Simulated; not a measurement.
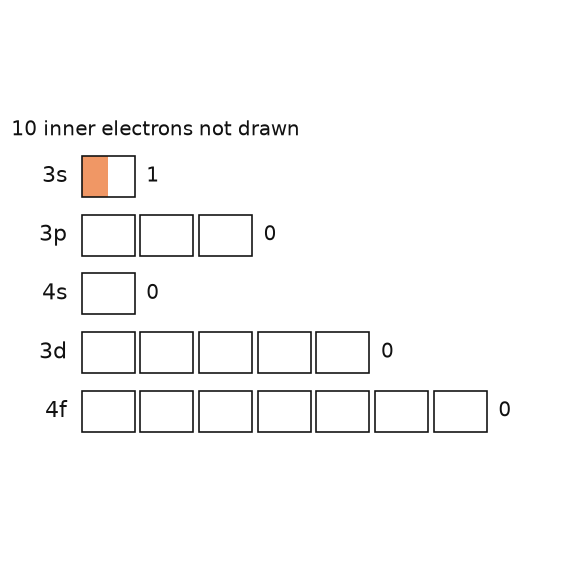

Figure 1. The outer shells as the input fills them: a box for each of the 2l + 1 orbitals, shaded by the share of the shell that is filled, with the electron count at the right.

## Atomic calculation for Al²⁺

System: the Al²⁺ ion in the configuration [Ne] 3s1.
Method: non-relativistic Kohn-Sham, PBE, spin-unpolarised, spherical densities, point nucleus (the in-house radial solver).

**Log**
```
1s      1   2.0000         -56.18270846
2s      1   2.0000          -4.71489121
2p      1   6.0000          -3.31782116
3s      1   1.0000          -0.87114072
3p      1   0.0000          -0.63236064
4s      1   0.0000          -0.32211065
3d      1   0.0000          -0.35198513
4f      1   0.0000          -0.14577736
Etot -241.30758729163756
Ekin 240.94984324680848
Encl -568.2552601239349
Eh 103.9335396950116
Exc -17.935710109522716
err 2.4201683713641423e-09
it 14
```

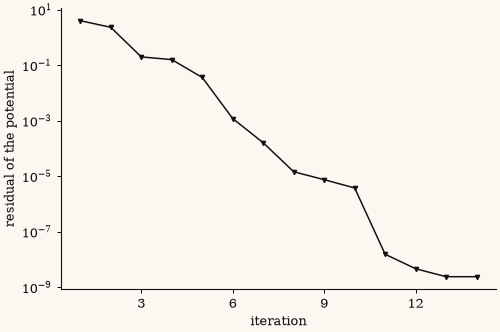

Figure 2. Convergence: residual of the potential against the iteration. The residual falls almost steadily, with no more than small rises or pauses. It goes from 4.0 to 2.4×10⁻⁹ in 14 steps.

**Orbitals**

| orbital | occupation | energy (eV) | ⟨r⟩ (bohr) | outer maximum (bohr) |
| --- | --- | --- | --- | --- |
| 1s | 2 | −1528.8 | 0.1205 | 0.0787 |
| 2s | 2 | −128.299 | 0.6266 | 0.498 |
| 2p | 6 | −90.283 | 0.6013 | 0.429 |
| 3s | 1 | −23.705 | 2.208 | 1.91 |
| 3p | 0 | −17.207 | 2.561 | 2.19 |
| 3d | 0 | −9.578 | 3.430 | 2.89 |

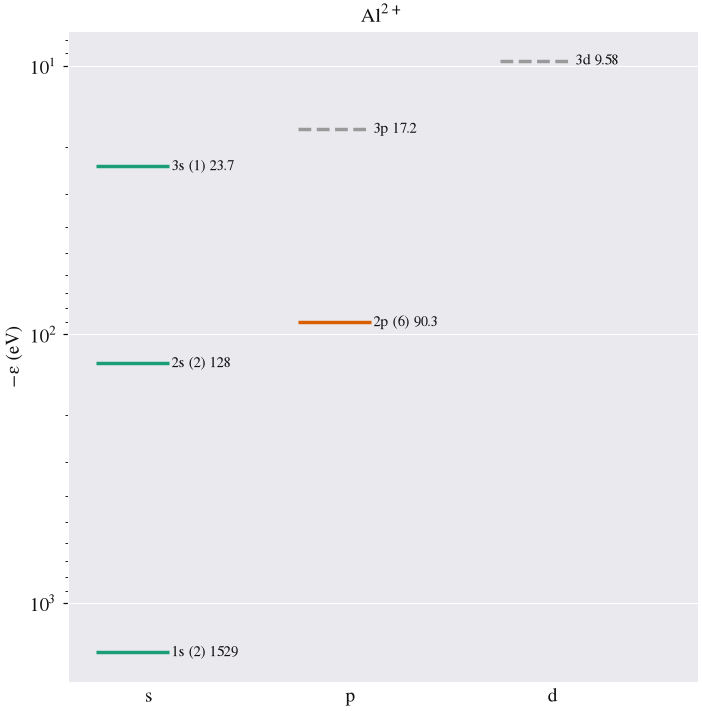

Figure 3. The occupied levels and a few empty ones, on a logarithmic scale of binding energy, are drawn (occupations in brackets, empty levels dashed). The highest occupied level is 3s at −23.7 eV. The highest 3 occupied levels, from the top down, are 3s (−23.7 eV), 2p (−90.3 eV), 2s (−128.3 eV). The lowest empty level drawn is 3p at −17.2 eV. The measured ionisation energy (NIST) is 28.4 eV; minus the highest level, 23.7 eV, lies 17 % below it, as is usual for a semilocal functional, whose potential decays too fast.

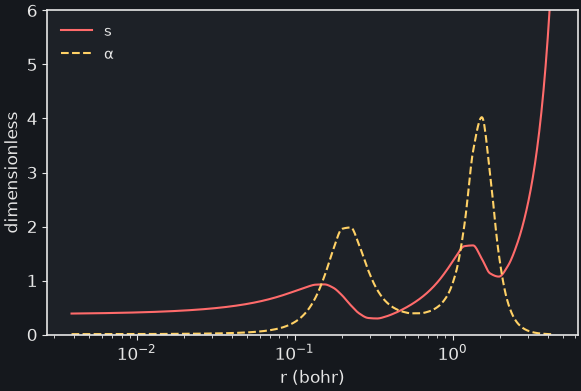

Figure 4. The reduced density gradient s and the kinetic indicator α = (τ − τW)/τunif, the ingredients of GGAs and meta-GGAs. s starts near 0.39 at the inner end, has maxima between the shells at r = 0.15 bohr (0.93) and 1.3 bohr (1.65), and grows in the tail, to 7.3 at 4.4 bohr (off the top of the plot). α peaks at r = 0.23 bohr (2.0) and 1.5 bohr (4.0), where shells overlap, and is small where one s orbital dominates.

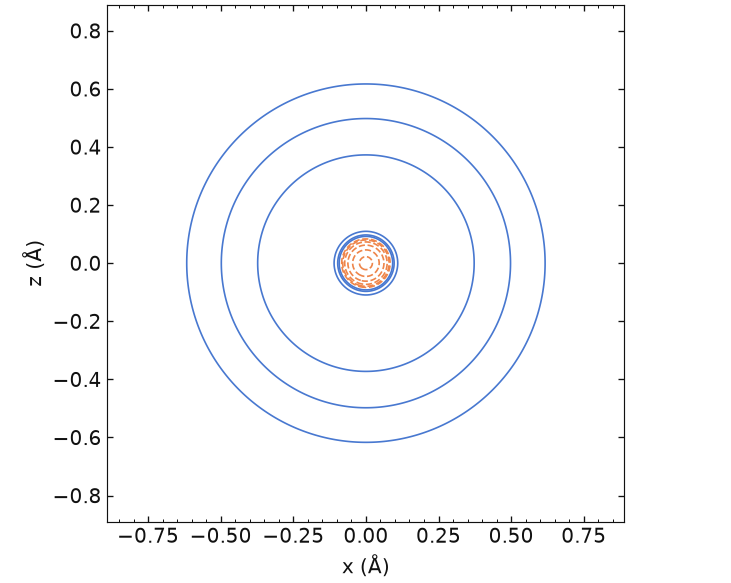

Figure 5. One occupied orbital is shown. In the xz plane through the nucleus, contours of ψ are drawn, solid for positive and dashed for negative values, each about twice the one before. (1 bohr = 0.529 Å.) The radial function comes from the spherical calculation and is multiplied by a real spherical harmonic; the overall sign is chosen so that the largest lobe of P(r) is positive. It is 2s. It has no angular node and 1 radial node, at r = 0.165 bohr. The outermost maximum of P² lies at 0.498 bohr, ⟨r⟩ = 0.627 bohr, 90 % of the charge lies within 0.991 bohr, and the eigenvalue is −128.3 eV, with 2 electrons in the shell.

**Input file**
```
Z 13
configuration [Ne] 3s1 3p0 4s0 3d0 4f0
relativity non-relativistic
functional pbe,pbe
spin unpolarised
nucleus point
```

Energies in input and log are in hartree, lengths in bohr.

The run was one of a batch that the task file lists, launched with:
```bash
python <driver script> task.json out
```

**Results in brief**

- outcome: converged
- total energy: −241.307587 hartree
- kinetic energy: 240.949843 hartree
- electron–nucleus energy: −568.255260 hartree
- Hartree energy: 103.933540 hartree
- exchange–correlation energy: −17.935710 hartree
- radius at density 0.001 e/bohr³: 3.38 bohr
- SCF iterations: 14
- hardware: 1 thread of Intel Xeon @ 2.90GHz, 163 GiB of memory available, shared host

Run time: the run behind this needed 0.06 s (wall time) on one thread of Intel Xeon Platinum 8375C. The machine was shared with other jobs, which can slow a run.
